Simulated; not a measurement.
# Which transitions make the dielectric constant of TiO₂?

Anatase (TiO₂) in the tetragonal space group I4₁/amd; a = 3.784 Å and c = 9.515 Å. The run used PBEsol, from independent transitions between the bands, on a mesh of 10 × 10 × 10 k-points, with Gaussian lines of 0.17 eV full width. The field points across the optic axis.

All transitions between bands add to the electrons' share of the dielectric constant, ε∞, each weighted by the inverse of its energy.

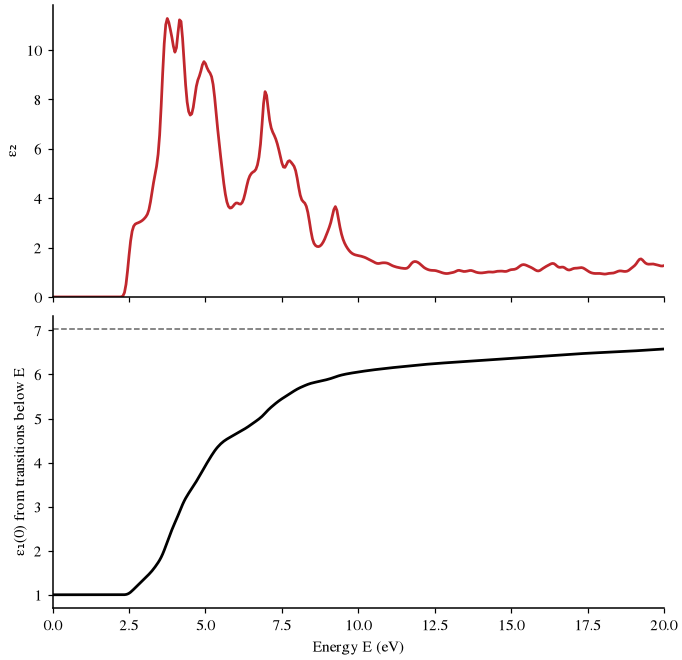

The lower curve adds up the transitions by ε₁(0) = 1 + (2/π) ∫ ε₂(E)/E dE, from zero to the energy on the axis. The dashed line marks where the run's own curve of ε₁ starts, 7.03. Half of what exceeds 1 is reached at 5.1 eV; transitions above 8 eV add 1.37. The integral ends at 6.58, so a small part comes from transitions beyond the plot. Weighted with E instead of 1/E, the same integral counts electrons: up to 20 eV it comes to 6.4 electrons for each TiO₂.

Without local fields ε∞ as a rule comes out larger than with them. Excitons are missing, so measured absorption is stronger near its onset. Since PBEsol tends to underestimate gaps, a measured ε∞ is probably lower.

Values given without a source come from calculations.

Run time: 65 s on 4 threads of AMD EPYC 7R43 (Zen 3), shared host (SCF and optical response, PBEsol, TiO2, 6 atoms, k-mesh 8×8×8, cutoff 420 eV, dense mesh 10×10×10).
